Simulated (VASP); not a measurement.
# In: density of states

In in the tetragonal space group I4/mmm; a = 3.251 Å and c = 4.947 Å. Computed with r²SCAN in VASP (14 × 14 × 14 k-points). Zero is the Fermi level.

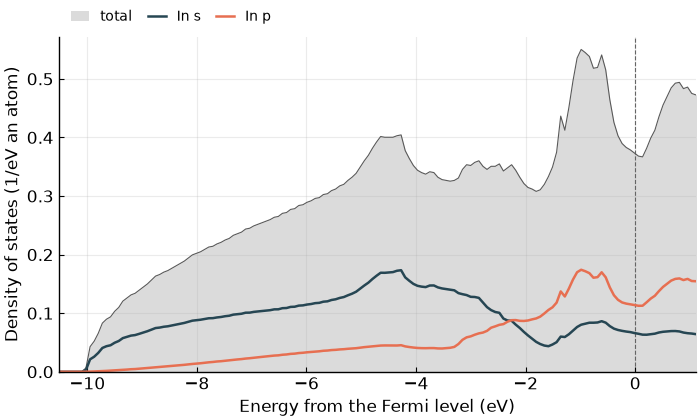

At the Fermi level there are 0.37 states per eV and atom. From about −10.0 eV up to zero the filled states follow one another without a break and hold 3 electrons an atom; taken together they are a mix of In s (35 %) and In p (20 %). Of the uppermost eV alone In s makes up only about 15 %. The run's other 10 electrons an atom lie deeper. Shares are parts of the total, and like the curves by orbital they count only what lies inside spheres round the atoms. The run leaves out spin–orbit coupling, which for In splits and shifts bands noticeably.

Measured cost: 2.4 min on 2 MPI ranks of Intel Xeon Platinum 8559C (Emerald Rapids), shared host (VASP, SCF and DOS, r2SCAN, In, 1 atom, k-mesh 14×14×14, cutoff 400 eV).
